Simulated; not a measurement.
# Bands by layer and vacuum level of the (001) face of hcp Tl (6-atom slab), part 2 of 4

Aim: the bands that angle-resolved photoemission would see on the (001) face of hcp Tl (6-atom slab), and the vacuum level.

DFT, PBEsol, plane-wave PAW, default files, scalar-relativistic (the session's first sound run).

So far, work function, upper face (eV): step 3 (relaxing the atoms) 3.74.

**4. Layer-resolved bands, DOS and potential**

This is the main run. States are solved along the surface zone's path and weighed by where they lie along the normal, since photoemission sees the top layers.

File input.yaml:

```yaml
crystal:
  lattice:
    - [3.456, 0.0, 0.0]
    - [-1.728, 2.9929837955, 0.0]
    - [0.0, 0.0, 29.8125]
  atoms:
    - { symbol: Tl, position: [0.3333333333, 0.6666666667, 0.7304164963] }
    - { symbol: Tl, position: [0.6666666667, 0.3333333333, 0.6376499576] }
    - { symbol: Tl, position: [0.3333333333, 0.6666666667, 0.546331237] }
    - { symbol: Tl, position: [0.6666666667, 0.3333333333, 0.453668763] }
    - { symbol: Tl, position: [0.3333333333, 0.6666666667, 0.3623500424] }
    - { symbol: Tl, position: [0.6666666667, 0.3333333333, 0.2695835037] }
kpoints:
  mp_grid: { grid: [12, 12, 1] }
scf:
  occupations: { method: fermi_dirac, width: 0.05 }
  n_extra_bands: 11
hamiltonian:
  xc: pbesol
  pseudopotentials: { kind: paw }
output:
  forces: true
  write_potential: true
  volumetric_format: []
  efg: { contact_densities: true }
  dos:
    projected: true
    de: 0.05
    e_range: [-30, 12]
    method: { smearing: { sigma: 0.15, scheme: gaussian } }
  eigenstates:
    kpoints:
      - [0.33333333, 0.33333333, 0.0]
      - [0.31666667, 0.31666667, 0.0]
      - [0.3, 0.3, 0.0]
      - [0.28333333, 0.28333333, 0.0]
      - [0.26666667, 0.26666667, 0.0]
      - [0.25, 0.25, 0.0]
      # [... 40 more points ...]
      - [0.36666667, 0.26666667, 0.0]
      - [0.35, 0.3, 0.0]
    e_range: [-8.0, 4.0]
    unfold:
      supercell_matrix: [[1, 0, 0], [0, 1, 0], [0, 0, 1]]
      layers:
        axis: 3
        edges: [0.135412, 0.315967, 0.453616, 0.546384, 0.684033, 0.864588]
```

Started as:

```
dft run input.yaml --threads 2 --pin off --max-ram 6144MiB --backend cpu --events-out ev --progress --plain --runs-dir out
```

Numbers of over 12 decimals in the logs are rounded to 6 here.

The program printed:

```text
[...]
Crystal: 6 atoms, lattice volume = 308.373 Å³
Basis set: ecut = 420 eV, 5961 PW (Γ), exchange–correlation on 48×48×400 points (8 copies of the dense FFT grid, shifted against one another)
Bands: 50, of which v1, the nominal top of the filled ones, is band 39 counted from 1 (38 counted from 0)
Symmetry: 12 space group operations
[...]
k-points: 19 of 144
[...]
SCF iter   1: F=—  HF=-67773.594022 eV  |F-HF|=—  |Δ(HF+E_count)|=         —  Δρ=2.04e-3  dr2=2.42e-2  ethr=1.77e-3  ⟨swp⟩=6.9  Hψ=4057  notcnv=0  defer=13
[...]
SCF iter   7: F=-67773.586283 eV  HF=-67773.586283 eV  |F-HF|=1.83e-8  |Δ(HF+E_count)|=   7.20e-8  Δρ=2.51e-6  dr2=3.78e-8  ethr=1.28e-10  ⟨swp⟩=15.8  Hψ=7551  notcnv=0
SCF 1 converged in 7 iterations: F = -67773.586283 eV  dr2 = 3.78e-8
[...]
SCF converged after 7 iterations
Free energy (F): -67773.586283 eV
[...]
Internal energy: -67773.561668 eV  (E = F + TS)
E sigma→0 (E₀):  -67773.573976 eV
Entropy (-TS):   -0.024614 eV (-4.102 meV/atom)
Fermi energy:    4.065156 eV
[...]
--- Forces (eV/Å), atoms counted from 1 ---
  atom   1  Tl    -0.00000000    -0.00000000    -0.00515058
  atom   2  Tl     0.00000000    -0.00000000    -0.00319957
  atom   3  Tl     0.00000000     0.00000000     0.00452950
  atom   4  Tl     0.00000000    -0.00000000    -0.00452950
  atom   5  Tl    -0.00000000     0.00000000     0.00319957
  atom   6  Tl     0.00000000     0.00000000     0.00515058
  max |Σ_I F_I| component: 1.62e-17 eV/Å
[...]
atom   1  Tl V_zz =   +13.012727   η = 0.0000   by run symmetry: allowed
            electrostatic potential = -17127.066348 V   contact ρ = 15264614.889669 e/Å³
  atom   2  Tl V_zz =    -4.399668   η = 0.0000   by run symmetry: allowed
            electrostatic potential = -17127.149253 V   contact ρ = 15264551.703105 e/Å³
  atom   3  Tl V_zz =    -3.206503   η = 0.0000   by run symmetry: allowed
            electrostatic potential = -17127.188802 V   contact ρ = 15264583.550046 e/Å³
  atom   4  Tl V_zz =    -3.206503   η = 0.0000   by run symmetry: allowed
            electrostatic potential = -17127.188802 V   contact ρ = 15264583.550046 e/Å³
  atom   5  Tl V_zz =    -4.399668   η = 0.0000   by run symmetry: allowed
            electrostatic potential = -17127.149253 V   contact ρ = 15264551.703105 e/Å³
  atom   6  Tl V_zz =   +13.012727   η = 0.0000   by run symmetry: allowed
            electrostatic potential = -17127.066348 V   contact ρ = 15264614.889669 e/Å³
--- Band table (eV; the first three rows and the last of 19) ---
  k-point 0: bands = [... 35 lower, -1.6012, 1.6902, 3.1183, 4.9558, 6.6867, 7.4854, 8.2602, 8.5218, ... 7 higher]
  k-point 1: bands = [... 35 lower, -1.5034, 1.8512, 3.2498, 5.0623, 6.7820, 7.5971, 8.3620, 8.6235, ... 7 higher]
  k-point 2: bands = [... 35 lower, -1.2084, 2.3191, 3.6276, 5.3447, 7.0025, 7.9006, 8.2547, 8.5663, ... 7 higher]
  k-point 18: bands = [... 35 lower, -0.0446, 2.8327, 3.2403, 3.3865, 3.3865, 3.9144, 4.1880, 4.1880, ... 7 higher]
```

Run time: 24 s. Hardware: 2 threads of Arm Neoverse V1, shared host; peak memory 0.85 GiB; 48 s of CPU time.

Numbers from this step:

```
share of occupied states in no projected shell : 0.0016 of the occupied states in the window
DOS at the Fermi level                         : 3.177 states/eV/cell
```

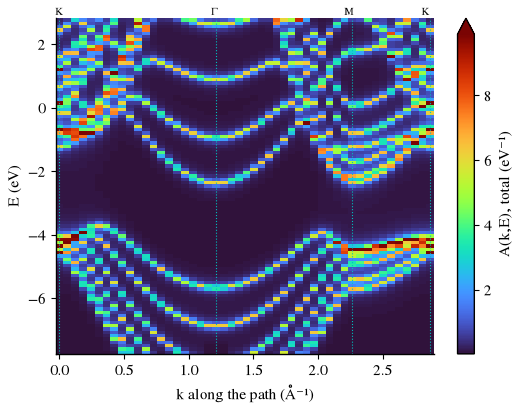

A(k,E), total over k along the path and E. Zero: Fermi level.

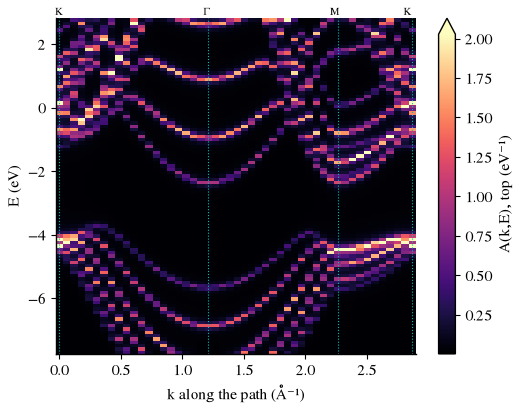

A(k,E), top over k along the path and E. Zero: Fermi level.

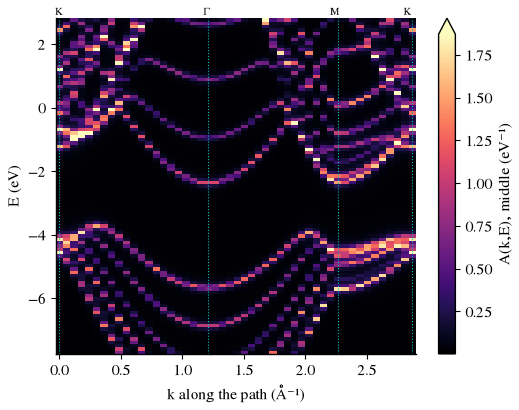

A(k,E), middle over k along the path and E. Zero: Fermi level.

Peaks of A(k,E) at the labelled points: for each region the eleven nearest the zero at most, each over 6 % of that point's highest, and the highest may be left out; weight and spread sum the levels within three half widths or 0.3 eV, so near peaks share levels. Peaks of the spectral function, the first 40 of 78 rows:

```csv
point,weight on,E (eV),A (1/eV),weight near the peak,rms spread of levels (eV)
K,total,-4.12,13.05,4,0.113
K,total,-1.24,6.472,1,0
K,total,-0.82,7.914,3,0.069
K,total,-0.68,13.59,3,0.069
K,total,-0.16,6.764,3,0.129
K,total,0.12,13.08,3,0.129
K,total,0.64,6.543,1,0
K,total,1.22,12.67,2,0
K,total,1.58,6.545,1,0
K,total,2.44,6.448,1,0
K,top,-4.12,3.119,0.86,0.112
K,top,-1.24,0.381,0.055,0
K,top,-0.82,1.24,0.406,0.072
K,top,-0.68,1.678,0.406,0.072
K,top,-0.16,1.684,0.697,0.132
K,top,0.12,2.895,0.697,0.132
K,top,0.64,1.694,0.262,0
K,top,1.22,2.385,0.376,0
K,top,1.58,1.251,0.191,0
K,top,2.44,0.54,0.082,0
K,middle,-4.34,0.789,0.999,0.207
K,middle,-4.1,2.465,0.468,0.084
K,middle,-1.24,1.753,0.276,0
K,middle,-0.68,2.973,0.494,0.038
K,middle,-0.16,1.427,0.373,0.135
K,middle,0.12,1.044,0.373,0.135
K,middle,0.64,0.774,0.117,0
K,middle,1.22,2.412,0.383,0
K,middle,1.58,0.795,0.118,0
K,middle,2.44,1.498,0.234,0
Γ,total,-6.88,6.172,1,0
Γ,total,-5.66,6.279,1,0
Γ,total,-2.38,6.314,1,0
Γ,total,-0.94,6.264,1,0
Γ,total,0.9,6.167,1,0
Γ,total,2.62,6.393,1,0
Γ,top,-6.88,1.26,0.204,0
Γ,top,-5.66,0.723,0.115,0
Γ,top,-2.38,0.973,0.154,0
Γ,top,-0.94,1.678,0.268,0
```

The DOS has structure finer than the step of the table below, so its rows give means over 2 eV, whole bins alone (the curve runs from -13.8 to 3.12 eV). Peaks (eV: height): total -11.6: 77.3; Tl 5d -11.6: 76.4; Tl 6p -1.2: 3.65, 1.5: 3.71, 2.0: 3.39, 3.0: 3.87; Tl 6s -7.2: 1.26, -6.4: 1.67, -5.4: 2.66, -4.2: 3.69.

Table of DOS by E, zero at the Fermi level; means over each step; values in states/eV/cell:

```csv
E (eV),total,Tl 5d,Tl 6p,Tl 6s
-12,28.0,27.7,0.176,0.0982
-10,2.35,2.04,0.0997,0.206
-8,1.35,0.0375,0.571,0.741
-6,2.31,0.0731,0.720,1.51
-4,2.03,0.0376,0.295,1.69
-2,1.41,0.0162,1.23,0.144
0,3.05,0.0360,2.44,0.516
2,3.44,0.0324,2.77,0.518
```

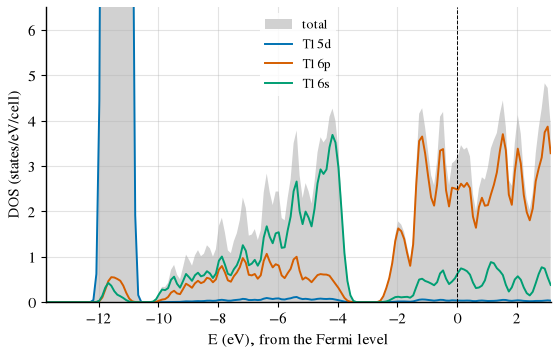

DOS against E. The peaks of deep states run off the scale.

Sums over each group's atoms; a table of it gives point samples, which can step over narrow peaks. DOS of the group against E, zero at the Fermi level; 7 of 12 lines; values in states/eV:

```csv
E (eV),other layers: Tl 5d,layer 1: Tl 5d,layer 2: Tl 5d,layer 3: Tl 5d,other layers: Tl 6p,other layers: Tl 6s,layer 2: Tl 6p
-12,3.52,1.30,1.23,0.988,0.0199,0.0275,0.00585
-10,2.1e-4,9.4e-5,7.0e-5,4.2e-5,0.0149,0.0793,0.00536
-8,0.0210,0.00595,0.00721,0.00780,0.325,0.409,0.141
-6,0.0368,0.00893,0.0146,0.0133,0.369,0.692,0.129
-4,0.0232,0.00576,0.00789,0.00952,0.164,1.46,0.0592
-2,0.00637,0.00185,0.00233,0.00219,0.706,0.0528,0.242
0,0.0177,0.00525,0.00620,0.00624,1.27,0.310,0.436
2,0.0181,0.00416,0.00734,0.00661,1.48,0.244,0.432
```

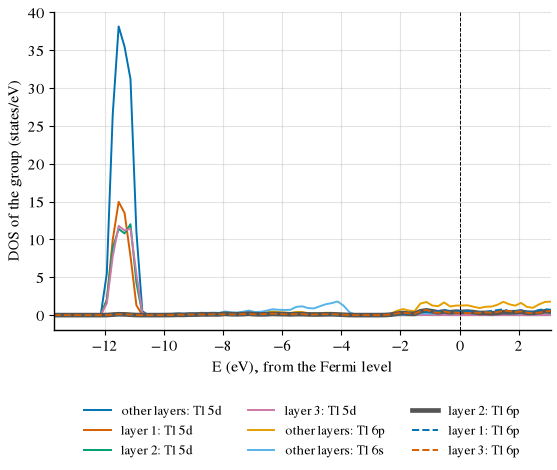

DOS of the group, plotted against E.

This run's widths, added to any smearing of the DOS itself: Gaussian 0.6 eV, Lorentzian 0.2 eV plus 0.08 an eV of depth. Table of intensity by binding energy, zero at the Fermi level; values in % of the maximum within 13 eV:

```csv
binding energy (eV),21.2 eV,150 eV,1486.7 eV,2984.3 eV,8047.8 eV
0,52.9,0.996,0.805,0.946,1.59
2,41.0,0.965,0.831,0.942,1.44
4,35.6,2.34,1.88,2.21,4.03
6,42.5,2.88,2.45,2.72,4.18
8,26.5,4.20,4.03,4.18,4.96
10,6.56,20.0,20.6,20.7,21.0
12,-,66.9,65.8,65.7,65.6
```

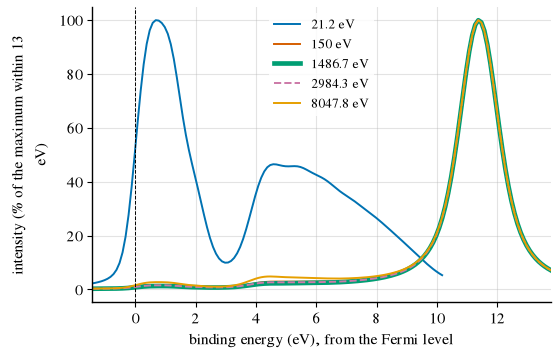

Intensity, plotted against binding energy.

Maxima picked by a test of local sharpness, so broad peaks and shoulders can be missing; peaks within 0.45 eV of a curve's cut are left out. Valence peaks, by row:

```csv
photon energy (eV),binding energy (eV),height (% of the maximum within 13 eV),main shell,its share (%)
21.2,4.6,46.48,Tl 6s,58.28
21.2,0.7,100,Tl 6p,94.44
150,11.4,100,Tl 5d,99.85
1487,11.4,100,Tl 5d,99.89
2984,11.4,100,Tl 5d,99.85
8048,11.4,100,Tl 5d,99.67
```

The planar mean, electrostatic potential oscillates, so the rows of the table below give means over windows of 2.76 Å about each position, cut where the curve ends. Its maxima inside the range that stand out by 2 % of the span (Å: eV): 9.4: 1.36, 12.2: 1.33, 14.9: 1.51, 17.6: 1.33, 20.4: 1.36. Its minima: 8.0: -12.0, 10.7: -11.9, 13.6: -12.0, 16.2: -12.0, 19.1: -11.9, 21.8: -12.0.

From the Fermi level. Planar mean, electrostatic potential against z; means over each step:

```csv
z (Å),"planar mean, electrostatic potential (eV)"
1.38,3.74
4.14,3.72
6.90,-2.15
9.66,-5.12
12.42,-5.26
15.18,-5.06
17.94,-5.25
20.70,-5.14
23.46,0.873
26.22,3.73
28.98,3.74
```

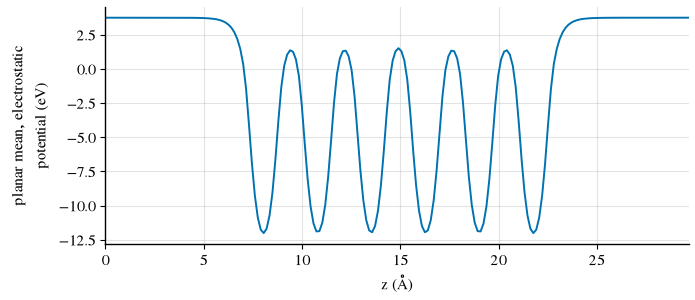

Planar mean, electrostatic potential against z.

Broadened DOS, unweighted empty DOS against E, zero at the Fermi level; read off at these points:

```csv
E (eV),"broadened DOS, unweighted empty DOS (states/eV/cell)"
-0.93,5.2e-4
-0.62,0.0248
-0.42,0.163
-0.12,1.04
-0.03,1.52
0.07,2.01
0.38,2.77
0.68,2.71
0.88,2.86
1.18,3.39
1.48,3.66
1.68,3.53
1.98,3.28
2.17,3.08
2.48,3.01
```

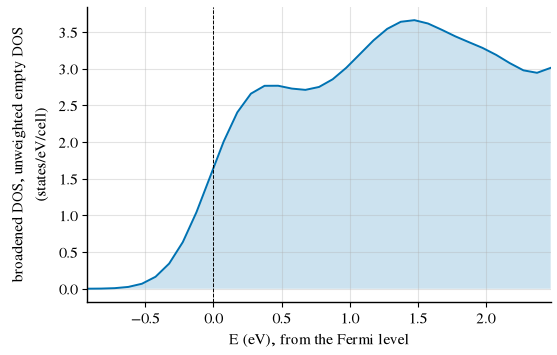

Broadened DOS, unweighted empty DOS against E.

The spectra weight each projected shell by its atomic cross section (Dirac–Hartree–Slater) and angular factor, for unpolarised light with the analyser at 60° from the beam. Broadening, on top of any smearing of the DOS itself: a Gaussian of 0.6 eV and a Lorentzian of 0.2 eV plus 0.08 times the binding energy (full widths), Fermi edge at 77 K. Each atom is damped by exp[−depth/(λ cos θ)], θ = 60° from the normal, λ from the universal curve. Curves are cut 10 eV under the photon energy, above any shell that the free atom's threshold puts out of reach, or at the lower edge of the window: 10.2 eV at 21.2 eV, 13.8 eV at 150 eV, 13.8 eV at 1486.7 eV, 13.8 eV at 2984.3 eV and 13.8 eV at 8047.8 eV. Dipole terms alone, which is rough above 3 keV; no background, satellites or final-state effects.

Share of each shell in the spectrum's area (%), by photon energy:

```csv
shell,21.2 eV,150 eV,1486.7 eV,2984.3 eV,8047.8 eV
Tl 6s,26.3,3.0,2.0,2.6,5.9
Tl 6p,73.7,1.2,0.8,1.1,2.2
Tl 5d,0.0,95.8,97.2,96.3,91.9
```

Cross sections used, in Mb an electron:

```csv
shell,21.2 eV,150 eV,1486.7 eV,2984.3 eV,8047.8 eV
Tl 6s,0.21,0.0087,4.1e-4,1.3e-4,2.2e-5
Tl 6p,0.60,0.0040,1.9e-4,6.1e-5,8.7e-6
Tl 5d,-,0.042,0.0032,7.8e-4,5.6e-5
```

Regions along c: top from 20.4 to 25.8 Å, middle from 13.5 to 16.3 Å.

States with weight above 0.08 nearest the zero at K of the zone, within the window kept, -8.0 to 2.8 eV (levels that the program groups as degenerate share a row):

```csv
E (eV),"weight, total","weight, top","weight, middle"
-4.11,2.00,0.49,0.39
-1.23,1.00,0.06,0.28
-0.82,1.00,0.17,0.04
-0.68,2.00,0.24,0.46
-0.15,1.00,0.25,0.22
0.12,2.00,0.44,0.15
0.65,1.00,0.26,0.12
1.21,2.00,0.38,0.38
1.59,1.00,0.19,0.12
2.44,1.00,0.08,0.23
```

States with weight above 0.08 nearest the zero at Γ of the zone, within the window kept, -8.0 to 2.8 eV (levels that the program groups as degenerate share a row):

```csv
E (eV),"weight, total","weight, top","weight, middle"
-6.87,1.00,0.20,0.15
-5.67,1.00,0.12,0.20
-2.38,1.00,0.15,0.18
-0.95,1.00,0.27,0.11
0.89,1.00,0.28,0.12
2.62,1.00,0.27,0.11
```

States with weight above 0.08 nearest the zero at M of the zone, within the window kept, -8.0 to 2.8 eV (levels that the program groups as degenerate share a row):

```csv
E (eV),"weight, total","weight, top","weight, middle"
-4.63,1.00,0.08,0.24
-4.50,1.00,0.25,0.17
-4.44,1.00,0.17,0.06
-2.35,1.00,0.19,0.23
-2.16,1.00,0.07,0.19
-1.71,1.00,0.34,0.07
-1.23,1.00,0.09,0.14
-0.80,1.00,0.26,0.15
0.08,1.00,0.11,0.22
1.77,1.00,0.17,0.17
```

The largest force component on a free atom is 0.005 eV/Å, so the atoms are at rest for these settings too. At the Fermi level the DOS is 3.18 states/eV a cell, and on the broadened curves Tl 6p holds 78 % of the total there.

(Part 2 of 4 ends here.)

[Logs are printed without paths, hosts, clocks, repeated set-up lines and the standing remarks that a program may print on its own settings, such as how far it seeks lower states.]

[Hosts, paths, dates, database ids (printed as entryN), source tags and the programs' standing remarks are cut or masked in the printed files.]

[Maps of the electrostatic potential energy from the program leave out the sawtooth potential of an applied field or a dipole correction, so their vacuum need not be flat; work functions include it.]
